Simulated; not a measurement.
# EuTiSe2: what a guessed cell relaxes into, part 2 of 3

Aim: relax a trial structure of EuTiSe2 and see where it ends.

DFT PBE, scalar-relativistic, plane waves, PAW. Earlier steps stand in the parts before.

## Step 3: Final relaxation

The input, input.yaml:

```yaml
crystal:
  lattice:
    - [4.51554834, 0.0, 0.0]
    - [0.0, 4.51554834, 0.0]
    - [0.0, 0.0, 4.40693858]
  atoms:
    - { symbol: Eu, position: [0.0, 0.0, 0.0], spin: 7.51 }
    - { symbol: Ti, position: [0.5, 0.5, 0.0], spin: 2.04 }
    - { symbol: Se, position: [0.5, 0.0, 0.5] }
    - { symbol: Se, position: [0.0, 0.5, 0.5] }
basis:
  ecutwfc: 420
kpoints:
  mp_grid: { grid: [10, 10, 10] }
hamiltonian:
  xc: pbe
scf:
  occupations: { method: gaussian, width: 0.1 }
output:
  forces: true
  stress: true
  eigenvalues: true
  populations: true
  write_density: true
  write_potential: true
  elf: true
  volumetric_format: npy
magnetization:
  spin_polarized: true
relax:
  adjacent_minimum: "off"
  f_tol: 0.01
  max_steps: 80
  cell: { stress_tol: 0.05 }
```

Launch:

```bash
$ dft run input.yaml --threads 1 --pin off --max-ram 2560MiB --backend cpu --events-out ev --progress --plain --runs-dir out
```

The program printed:

```text
Warning: where an SCF of this run starts from atoms to list the orders of its open shells, Eu (site 0, from 0) starts with 6.32 μB on its 4f shell and 0.68 μB on its 5d shell, in the place of the 7.51 μB that the deck gives it: its open shells can hold no more by Hund's first rule. To start from spheres of the given moment, type scf.initial_density.shell_occupations: []
Warning: where an SCF of this run starts from atoms to list the orders of its open shells, Ti (site 1, from 0) starts with 2.00 μB on its 3d shell, in the place of the 2.04 μB that the deck gives it: its open shells can hold no more by Hund's first rule. To start from spheres of the given moment, type scf.initial_density.shell_occupations: []
Warning: RAYON_NUM_THREADS=1 ignored (pool sized by the plan → 1); use --threads N
Eu: projections on atomic orbitals take those of the free atom [Kr 4d10] 4f7 5s2 5p6 5d0 6s2, of charge +0.00 (hamiltonian.pseudopotentials.projection_atoms); the dataset's partial waves leave at most 1.0e-3 of an orbital's norm unspanned inside its sphere
Engine: dft, x86_64-unknown-linux-gnu
Pseudopotentials: kind: paw
Pseudopotential: Eu, paw, valence charge 17, recommended cutoff 420 eV (normal), Eu.paw
Pseudopotential: Ti, paw, valence charge 12, recommended cutoff 420 eV (normal), Ti.paw
Pseudopotential: Se, paw, valence charge 16, recommended cutoff 420 eV (normal), Se.paw
Functional definition: PBE
  parameter kappa = 0.804
  parameter beta = 0.06672455060314922
  exchange = pbe_x(kappa = kappa, mu = beta*pi^2/3)
  correlation = pbe_c(beta = beta)
Crystal: 4 atoms, lattice volume = 89.858 Å³
Basis set: ecut = 420 eV, 1775 PW (Γ), exchange–correlation on 64×64×60 points (8 copies of the dense FFT grid, shifted against one another)
Bands: 43, of which v1, the nominal top of the filled ones, is band 31 counted from 1 (30 counted from 0)
Symmetry: 16 space group operations
Space group: P4/mmm (ITA 123), of the structure as read, at distance tolerance 4.5e-5 Å
Magnetic group: BNS 123.339 (UNI 999), of the structure as read, at distance tolerance 4.5e-5 Å
k-points: 126 of 1000
Non-local potential: Eu, projectors of the file, l = 0: 3, l = 1: 2, l = 2: 2, l = 3: 3
Non-local potential: Ti, projectors of the file, l = 0: 3, l = 1: 2, l = 2: 3, l = 3: 1
Non-local potential: Se, projectors of the file, l = 0: 2, l = 1: 2, l = 2: 3, l = 3: 1
PAW form: soft (Blöchl's): semilocal exchange-correlation on the pseudo side does not see the compensation charge
PAW one-centre angular grid: Eu, 590 points (default); XC on 64 Gauss nodes
PAW one-centre angular grid: Ti, 590 points (default); XC on 64 Gauss nodes
PAW one-centre angular grid: Se, 590 points (default); XC on 64 Gauss nodes
Initial density: superposition of atomic densities (chi_scale 0.1, normalization cell, long waves kept (reshape's long-wave potential 0.00 eV rms))
Starting moments: Σ|m| = 9.55 μB on 2 of 4 sites
Initial wavefunctions: pseudopotential atomic-orbital guess
Functional: x = pbe(κ = 0.804, μ = 0.2195149727645171), c = pbe(β = 0.06672455060314922)
SCF iter   1: F=—  HF=-22205.830373 eV  |F-HF|=—  |Δ(HF+E_count)|=         —  Δρ=3.03e-2 (↑3.03e-2 ↓2.64e-2)  dr2=4.29e0  dr2_m=1.65e-1  M=8.788 μB ∫|m|=9.021 μB  β_m=0.30  ethr=3.10e-3  ⟨swp⟩=6.0  Hψ=41085  notcnv=0
Mixer restart at iter 1: flushing history
preconditioner: auto → Kerker (q_TF=auto, 2.558 Å⁻¹)  [metal: Δε(μ)=0.003 eV  Ē_g=9.551 eV  σ=0.100 eV  W_gap=0.02  n_scr=26 (ndim 8)  ℏωp=21.8 eV  f_vac=0.000  D(μ)=7.68/eV (n_scr^D=80)]
spin=Collinear: Kerker preconditioning applied to the charge; magnetization (m = ρ↑ − ρ↓) channel mixes plain (no charge-response kernel on spin).
SCF iter   2: F=—  HF=-22206.166464 eV  |F-HF|=—  |Δ(HF+E_count)|=         —  Δρ=1.97e-2 (↑1.97e-2 ↓1.80e-2)  dr2=1.73e0  dr2_m=1.06e-1  M=8.819 μB ∫|m|=9.116 μB  β_m=0.30  ethr=3.10e-3  ⟨swp⟩=2.2  Hψ=15869  notcnv=0  defer=558
Mixer restart at iter 2: flushing history
SCF iter   3: F=—  HF=-22206.272999 eV  |F-HF|=—  |Δ(HF+E_count)|=   1.07e-1  Δρ=1.48e-2 (↑1.48e-2 ↓1.27e-2)  dr2=7.56e-1  dr2_m=7.29e-2  M=8.858 μB ∫|m|=9.201 μB  β_m=0.61  ethr=2.84e-3  ⟨swp⟩=2.0  Hψ=13639  notcnv=0  defer=564
SCF iter   4: F=—  HF=-22206.397264 eV  |F-HF|=—  |Δ(HF+E_count)|=   1.24e-1  Δρ=7.96e-3 (↑7.96e-3 ↓3.09e-3)  dr2=4.46e-2  dr2_m=1.59e-2  M=8.979 μB ∫|m|=9.414 μB  β_m=0.80  ethr=1.24e-3  ⟨swp⟩=2.8  Hψ=17957  notcnv=0  defer=577
SCF iter   5: F=—  HF=-22206.526948 eV  |F-HF|=—  |Δ(HF+E_count)|=         —  Δρ=5.98e-3 (↑5.98e-3 ↓1.12e-3)  dr2=5.69e-2  dr2_m=6.34e-3  M=8.987 μB ∫|m|=9.449 μB  β_m=0.80  ethr=7.32e-5  ⟨swp⟩=2.4  Hψ=19199  notcnv=0  defer=563
Mixer restart at iter 5: flushing history
SCF iter   6: F=—  HF=-22206.558941 eV  |F-HF|=—  |Δ(HF+E_count)|=   3.20e-2  Δρ=3.08e-3 (↑3.08e-3 ↓1.09e-3)  dr2=1.64e-2  dr2_m=1.67e-3  M=9.032 μB ∫|m|=9.504 μB  β_m=0.90  ethr=7.32e-5  ⟨swp⟩=2.1  Hψ=19069  notcnv=0  defer=564
SCF iter   7: F=—  HF=-22206.569749 eV  |F-HF|=—  |Δ(HF+E_count)|=   1.08e-2  Δρ=1.79e-3 (↑1.79e-3 ↓6.99e-4)  dr2=7.16e-3  dr2_m=4.88e-4  M=9.059 μB ∫|m|=9.533 μB  β_m=0.95  ethr=2.69e-5  ⟨swp⟩=2.1  Hψ=19839  notcnv=0  defer=570
SCF iter   8: F=—  HF=-22206.572539 eV  |F-HF|=—  |Δ(HF+E_count)|=   2.79e-3  Δρ=1.52e-3 (↑1.52e-3 ↓3.61e-4)  dr2=2.69e-3  dr2_m=4.44e-4  M=9.099 μB ∫|m|=9.578 μB  β_m=0.87  ethr=1.17e-5  ⟨swp⟩=2.2  Hψ=20591  notcnv=0  defer=565
SCF iter   9: F=—  HF=-22206.572430 eV  |F-HF|=—  |Δ(HF+E_count)|=   1.09e-4  Δρ=5.45e-4 (↑5.45e-4 ↓1.77e-4)  dr2=4.28e-4  dr2_m=6.11e-5  M=9.098 μB ∫|m|=9.577 μB  β_m=0.77  ethr=4.41e-6  ⟨swp⟩=2.0  Hψ=18571  notcnv=0  defer=562
SCF iter  10: F=—  HF=-22206.572336 eV  |F-HF|=—  |Δ(HF+E_count)|=   9.42e-5  Δρ=1.86e-4 (↑1.86e-4 ↓1.27e-4)  dr2=9.49e-5  dr2_m=4.92e-6  M=9.095 μB ∫|m|=9.574 μB  β_m=0.77  ethr=7.01e-7  ⟨swp⟩=2.1  Hψ=18575  notcnv=0  defer=561
SCF iter  11: F=—  HF=-22206.577558 eV  |F-HF|=—  |Δ(HF+E_count)|=   5.22e-3  Δρ=1.65e-4 (↑1.65e-4 ↓8.11e-5)  dr2=9.73e-5  dr2_m=3.52e-6  M=9.095 μB ∫|m|=9.574 μB  β_m=0.89  ethr=1.56e-7  ⟨swp⟩=2.0  Hψ=14888  notcnv=0  defer=558
SCF iter  12: F=—  HF=-22206.577557 eV  |F-HF|=—  |Δ(HF+E_count)|=   7.04e-7  Δρ=1.20e-4 (↑1.20e-4 ↓4.49e-5)  dr2=1.95e-5  dr2_m=3.41e-6  M=9.097 μB ∫|m|=9.576 μB  β_m=0.83  ethr=1.56e-7  ⟨swp⟩=2.0  Hψ=15353  notcnv=0  defer=558
SCF iter  13: F=—  HF=-22206.577559 eV  |F-HF|=—  |Δ(HF+E_count)|=   2.12e-6  Δρ=3.44e-5 (↑3.44e-5 ↓1.41e-5)  dr2=1.36e-6  dr2_m=2.98e-7  M=9.097 μB ∫|m|=9.576 μB  β_m=0.92  ethr=3.19e-8  ⟨swp⟩=2.0  Hψ=18369  notcnv=0  defer=558
SCF iter  14: F=—  HF=-22210.089461 eV  |F-HF|=—  |Δ(HF+E_count)|=         —  Δρ=8.93e-2 (↑8.82e-2 ↓8.93e-2)  dr2=1.20e-2  dr2_m=6.49e0  M=4.901 μB ∫|m|=8.460 μB  β_m=1.00  ethr=2.22e-9  ⟨swp⟩=2.0  Hψ=17616  notcnv=0  defer=558
Mixer restart at iter 14: flushing history
SCF iter  15: F=—  HF=-22206.391490 eV  |F-HF|=—  |Δ(HF+E_count)|=    3.70e0  Δρ=1.41e-2 (↑9.03e-3 ↓1.41e-2)  dr2=4.60e-2  dr2_m=1.04e-1  M=5.214 μB ∫|m|=8.091 μB  β_m=0.92  ethr=8.20e-5  ⟨swp⟩=3.6  Hψ=26270  notcnv=0  defer=574
SCF iter  16: F=—  HF=-22206.387421 eV  |F-HF|=—  |Δ(HF+E_count)|=   4.07e-3  Δρ=7.21e-3 (↑4.00e-3 ↓7.21e-3)  dr2=1.06e-2  dr2_m=2.46e-2  M=4.896 μB ∫|m|=8.319 μB  β_m=0.81  ethr=7.55e-5  ⟨swp⟩=2.5  Hψ=23119  notcnv=0  defer=740
SCF iter  17: F=—  HF=-22206.397159 eV  |F-HF|=—  |Δ(HF+E_count)|=   9.74e-3  Δρ=4.16e-3 (↑3.12e-3 ↓4.16e-3)  dr2=2.07e-3  dr2_m=1.03e-2  M=4.813 μB ∫|m|=8.384 μB  β_m=0.90  ethr=1.74e-5  ⟨swp⟩=2.0  Hψ=20884  notcnv=0  defer=687
SCF iter  18: F=—  HF=-22206.408444 eV  |F-HF|=—  |Δ(HF+E_count)|=         —  Δρ=2.79e-3 (↑1.83e-3 ↓2.79e-3)  dr2=3.55e-3  dr2_m=3.86e-3  M=4.693 μB ∫|m|=8.476 μB  ethr=3.39e-6  ⟨swp⟩=2.0  Hψ=20723  notcnv=0  defer=750
Mixer restart at iter 18: flushing history
SCF iter  19: F=—  HF=-22206.577560 eV  |F-HF|=—  |Δ(HF+E_count)|=         —  Δρ=3.09e-5 (↑3.09e-5 ↓6.54e-6)  dr2=9.29e-7  dr2_m=1.94e-7  M=9.097 μB ∫|m|=9.577 μB  β_m=0.90  ethr=2.22e-9  ⟨swp⟩=3.5  Hψ=29679  notcnv=0  defer=487
SCF iter  20: F=—  HF=-22206.577561 eV  |F-HF|=—  |Δ(HF+E_count)|=   4.61e-7  Δρ=2.28e-5 (↑2.28e-5 ↓4.35e-6)  dr2=3.36e-7  dr2_m=1.29e-7  M=9.098 μB ∫|m|=9.577 μB  β_m=0.71  ethr=1.52e-9  ⟨swp⟩=2.0  Hψ=17312  notcnv=0  defer=487
SCF iter  21: F=—  HF=-22206.577561 eV  |F-HF|=—  |Δ(HF+E_count)|=   2.09e-7  Δρ=6.03e-6 (↑6.03e-6 ↓3.27e-6)  dr2=6.69e-8  dr2_m=8.91e-9  M=9.098 μB ∫|m|=9.577 μB  β_m=0.78  ethr=5.51e-10  ⟨swp⟩=2.0  Hψ=15159  notcnv=0  defer=487
SCF iter  22: F=-22206.577561 eV  HF=-22206.577561 eV  |F-HF|=1.56e-8  |Δ(HF+E_count)|=   1.52e-8  Δρ=3.52e-6 (↑3.52e-6 ↓1.76e-6)  dr2=2.42e-8  dr2_m=2.14e-9  M=9.098 μB ∫|m|=9.577 μB  ethr=1.10e-10  ⟨swp⟩=12.3  Hψ=77405  notcnv=0
SCF 1 converged in 22 iterations: F = -22206.577561 eV  dr2 = 2.42e-8
relax step   1: F+E_penalty+E_count = -22206.57756065 eV  Δ(F+E_penalty+E_count) = +0.000e0 eV  max|allowed force component| = 4.790e-29 eV/Å  Δτ_max = 0.0000 Å  P = -0.238 GPa  Ω = 89.858 Å³  (22 SCF iters, dr2 threshold 1.00e-7 eV, accepted)
[... from here on, the SCF cycles and remarks between the steps are left out ...]
relax step   2: F+E_penalty+E_count = -22207.31611471 eV  Δ(F+E_penalty+E_count) = -7.386e-1 eV  max|allowed force component| = 2.120e-30 eV/Å  Δτ_max = 0.0000 Å  P = -0.674 GPa  Ω = 89.547 Å³  energy of the carried Pulay correction = +9.215e-5 eV  (11 SCF iters, dr2 threshold 4.00e-7 eV, accepted)
relax step   3: F+E_penalty+E_count = -22207.94850507 eV  Δ(F+E_penalty+E_count) = -6.324e-1 eV  max|allowed force component| = 1.440e-29 eV/Å  Δτ_max = 0.0000 Å  P = -0.189 GPa  Ω = 87.951 Å³  energy of the carried Pulay correction = +4.709e-4 eV  (13 SCF iters, dr2 threshold 4.00e-7 eV, accepted)
relax step   4: F+E_penalty+E_count = -22208.41973897 eV  Δ(F+E_penalty+E_count) = -4.712e-1 eV  max|allowed force component| = 2.317e-30 eV/Å  Δτ_max = 0.0000 Å  P = +0.430 GPa  Ω = 86.413 Å³  energy of the carried Pulay correction = +8.426e-4 eV  (13 SCF iters, dr2 threshold 4.00e-7 eV, accepted)
relax step   5: F+E_penalty+E_count = -22208.65094194 eV  Δ(F+E_penalty+E_count) = -2.312e-1 eV  max|allowed force component| = 2.317e-30 eV/Å  Δτ_max = 0.0000 Å  P = +0.808 GPa  Ω = 85.450 Å³  energy of the carried Pulay correction = +1.087e-3 eV  (13 SCF iters, dr2 threshold 4.00e-7 eV, accepted)
relax step   6: F+E_penalty+E_count = -22208.66057571 eV  Δ(F+E_penalty+E_count) = -9.634e-3 eV  max|allowed force component| = 5.128e-30 eV/Å  Δτ_max = 0.0000 Å  P = +0.268 GPa  Ω = 86.105 Å³  energy of the carried Pulay correction = +9.408e-4 eV  (10 SCF iters, dr2 threshold 4.00e-7 eV, accepted)
relax step   7: F+E_penalty+E_count = -22208.66082110 eV  Δ(F+E_penalty+E_count) = -2.454e-4 eV  max|allowed force component| = 9.762e-30 eV/Å  Δτ_max = 0.0000 Å  P = +0.016 GPa  Ω = 86.446 Å³  energy of the carried Pulay correction = +8.621e-4 eV  (10 SCF iters, dr2 threshold 3.11e-7 eV, accepted)
relax step   8: F+E_penalty+E_count = -22208.66341405 eV  Δ(F+E_penalty+E_count) = -2.593e-3 eV  max|allowed force component| = 9.325e-30 eV/Å  Δτ_max = 0.0000 Å  P = +0.098 GPa  Ω = 86.446 Å³  stress off target by 1.49e-1 GPa  SCF on the basis re-selected at this cell (its energy is not comparable with the rows above)  (26 SCF iters)
relax step   9: F+E_penalty+E_count = -22208.66345599 eV  Δ(F+E_penalty+E_count) = -4.194e-5 eV  max|allowed force component| = 1.972e-29 eV/Å  Δτ_max = 0.0000 Å  P = +0.005 GPa  Ω = 86.575 Å³  energy of the carried Pulay correction = -2.926e-5 eV  (10 SCF iters, dr2 threshold 5.52e-8 eV, accepted)
relax step  10: F+E_penalty+E_count = -22208.66348728 eV  Δ(F+E_penalty+E_count) = -3.129e-5 eV  max|allowed force component| = 5.798e-29 eV/Å  Δτ_max = 0.0000 Å  P = +0.004 GPa  Ω = 86.575 Å³  stress off target by 6.23e-3 GPa  SCF on the basis re-selected at this cell (its energy is not comparable with the rows above)  (19 SCF iters)
basis re-selected at this cell: Δ(F+E_penalty+E_count) = -3.129e-5 eV, ΔP = -0.000 GPa vs the last step (what re-selecting the basis moved, of the pressure what is left beyond the Pulay correction that the steps carried, after the strain that the cell walked since its last selection, with what the two solves' SCF thresholds leave and, on support functions, any second-order correction that the steps lacked; it is no measure of the basis error at this ecutwfc). This SCF's stress stands 6.23e-3 GPa from its target on what of the cell is left free (relax.cell.stress_tol is 5.00e-2 GPa) and its largest allowed force component is 5.80e-29 eV/Å (relax.f_tol is 1.00e-2 eV/Å): within both
SCF converged after 19 iterations
Magnetization: 8.8670 μB (34.9335 up, 26.0665 down)
Absolute magnetization: 9.2322 μB (∫|ρ↑−ρ↓|, with the PAW one-centre terms)
Spin contamination: 0.0469 ħ² per cell (⟨S²⟩ above its minimum at these occupations)
Per-site moments (μB) at R_I (Å): [(6.742855308873949, 1.25432509240875), (1.630610332819641, 1.25432509240875), (-0.08330267822598547, 1.25432509240875), (-0.08330267822598536, 1.25432509240875)]
Free energy (F): -22208.663487 eV
Harris-Foulkes:  -22208.663487 eV  (|F-HF|=1.82e-11)
Internal energy: -22208.644856 eV  (E = F + TS)
E sigma→0 (E₀):  -22208.654172 eV
Entropy (-TS):   -0.018631 eV (-4.658 meV/atom)
Fermi energy:    13.063186 eV
--- Per-component energies (eV) ---
  E_band       = -773.803577
  E_kinetic    = 868.714028
  E_local      = -6809.639512  (includes V_loc(G=0)·N_el)
  E_nonlocal   = -716.445364
  E_hartree    = 3180.167428
  E_xc         = -487.898857
  E_vxc        = -527.517413  (∫ρ·V_xc dr)
  E_paw        = -11254.250690  (= ΣΔE_a)
  E_vpaw       = 50.750974  (= ΣTr[D̂ρ^β])
  E_aug_tail   = -0.001039  (compensation charges beyond the density's cutoff)
  E_ewald      = -6989.290850
  E_smearing   = -0.018631  (= −TS)
  E_closure    = 0.000000  (closes the sum)
  Σ components = -22208.663487   (vs F -22208.663487, Δ=0.00e0)
--- Forces (eV/Å), atoms counted from 1 ---
  atom   1  Eu     0.00000000     0.00000000     0.00000000
  atom   2  Ti     0.00000000    -0.00000000     0.00000000
  atom   3  Se     0.00000000    -0.00000000     0.00000000
  atom   4  Se     0.00000000     0.00000000     0.00000000
  max |Σ_I F_I| component: 7.10e-29 eV/Å
--- Stress (GPa, compression-positive) ---
        0.006227       0.000000      -0.000000
        0.000000       0.006227       0.000000
       -0.000000       0.000000       0.000937
  P = ⅓ Tr σ = 0.0045 GPa (0.045 kbar)
--- Band table (eV; the first three rows and the last of 252) ---
  k-point 0 ↑: bands = ["-45.1885", "-34.8779", "-34.8769", "-34.8736", "-34.8736", "-34.8410", "-34.8383", "-34.8187", "-34.8187", "-34.8109", "-34.8099", "-28.2428", "-21.4620", "-21.4542", "-21.4542", "-7.0984", "-7.0984", "-6.7630", "-1.2437", "0.0262", "8.5166", "8.5166", "11.1742", "11.2702", "11.2702", "11.2788", "11.3720", "11.8519", "11.8595", "12.6516", "12.6516", "12.6603", "12.9613", "12.9613", "12.9921", "13.1004", "13.1004", "13.2360", "13.3382", "14.2398", "15.9989", "16.5587", "16.6988"]
[... 3 lines left out ...]
--- Relaxed structure (8 steps of the walk, 8 accepted, 2 SCFs on fresh bases) ---
  F+E_penalty+E_count = -22208.66348728 eV   max|allowed force component| = 5.798e-29 eV/Å   (the final SCF, on the basis selected at the relaxed cell)
  cell:  # Å, volume = 86.5753 Å³
    - [4.960718664187245, -5.833971393586115e-33, -2.4027588890900692e-33]
    - [-5.057322055698416e-33, 4.960718664187245, 3.6648140631575805e-33]
    - [-4.405695160753645e-33, 3.576666501472045e-33, 3.5180732623874613]
  atoms:
    - { symbol: Eu, position: [3.783285007927555e-36, -4.191176269909854e-37, -4.734584870728014e-38] }
    - { symbol: Ti, position: [0.49999999999999994, 0.49999999999999994, -5.934902161910732e-38] }
    - { symbol: Se, position: [0.49999999999999994, 9.44967072035553e-37, 0.4999999999999999] }
    - { symbol: Se, position: [-1.0974992053057887e-35, 0.49999999999999994, 0.4999999999999999] }
--- Löwdin populations: 4 sites ---
  site symbol       q [e]    m [muB]
     0     Eu     17.1720     7.0988
     1     Ti     11.1965     1.9698
     2     Se     16.2434    -0.1291
     3     Se     16.2434    -0.1291
  spilling = 0.002372 (of n_electrons = 61.000000)
```

It took 11 min on 1 thread of Intel Xeon 6975P-C (Granite Rapids), shared host; peak memory 1.2 GiB.

Relaxation path:

| step | energy from step 1 (eV/cell) | largest force component (eV/Å) | pressure (GPa) | volume (Å³) |
| --- | --- | --- | --- | --- |
| 1 | 0.0000 | 0.0000 | -0.24 | 89.86 |
| 2 | -0.7386 | 0.0000 | -0.67 | 89.55 |
| 3 | -1.3709 | 0.0000 | -0.19 | 87.95 |
| 4 | -1.8422 | 0.0000 | 0.43 | 86.41 |
| 5 | -2.0734 | 0.0000 | 0.81 | 85.45 |
| 6 | -2.0830 | 0.0000 | 0.27 | 86.10 |
| 7 | -2.0833 | 0.0000 | 0.02 | 86.45 |
| 8 | -2.0859 | 0.0000 | 0.10 | 86.45 |
| 9 | -2.0859 | 0.0000 | 0.00 | 86.58 |
| 10 | -2.0859 | 0.0000 | 0.00 | 86.58 |

Step 1 is the start. Steps 8, 10 each repeat the geometry before them on a plane-wave basis chosen anew, so the energy can jump there without any move.

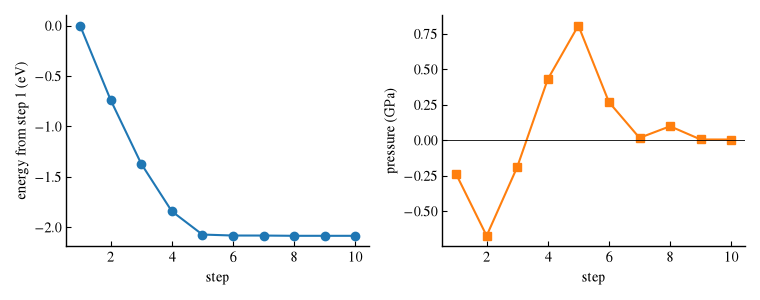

Energy and pressure along the relaxation.

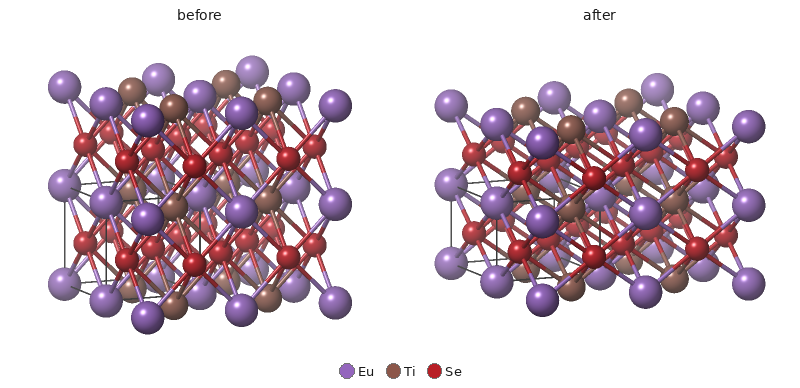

Before and after, at one scale.

|  | before | after | change |
| --- | --- | --- | --- |
| a (Å) | 4.516 | 4.961 | +9.9 % |
| b (Å) | 4.516 | 4.961 | +9.9 % |
| c (Å) | 4.407 | 3.518 | -20.2 % |
| volume (Å³/atom) | 22.46 | 21.64 | -3.7 % |
| shortest distance (Å) | 3.155 | 3.041 | -3.6 % |
| space group (0.01 Å) | P4/mmm | P4/mmm | same |

Forces and stress were held to the start's 16 operations: a distortion of lower symmetry was not tested.

Site by site:

```csv
atom,moment in the atom's sphere (μB),Löwdin electrons
Eu1,6.74,17.17
Ti2,1.63,11.20
Se3,-0.08,16.24
Se4,-0.08,16.24
```

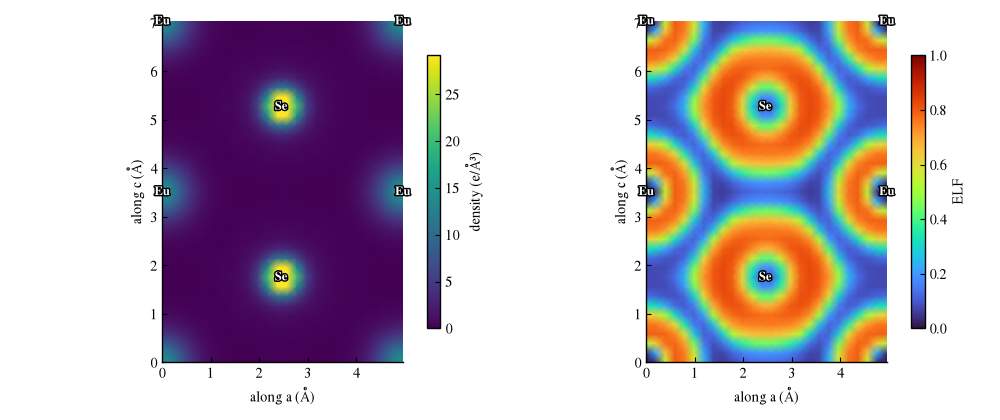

Density (left) and ELF (right) in a lattice plane of the grid's cell (edges 4.96 and 3.52 Å, at 0.000 of the third edge), which holds Eu and Se. Only atoms in the plane are labelled; the density scale stops at 29.16 e/Å³. Both are smooth fields of the valence electrons: close to the nuclei they are not physical.

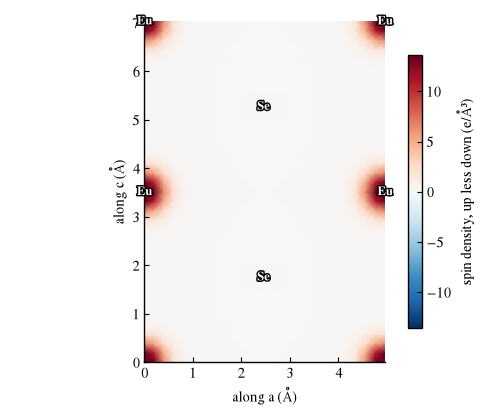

Spin density in a lattice plane of the grid's cell (edges 4.96 and 3.52 Å, at 0.000 of the third edge), which holds Eu and Se.

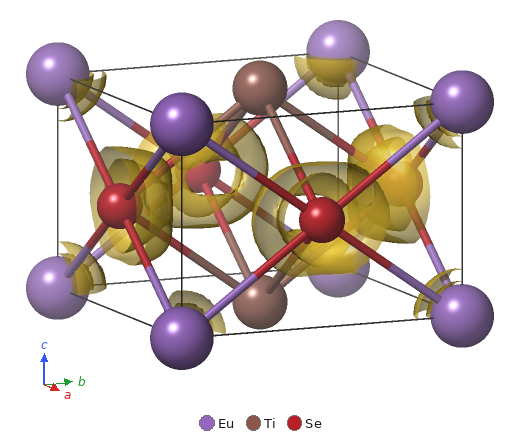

Surface of ELF = 0.77, drawn in one cell.

Maxima of ELF outside the ion cores: 0.83 in the shell around Se, 0.9 Å from Se.

(Part 2 of 3 ends here.)
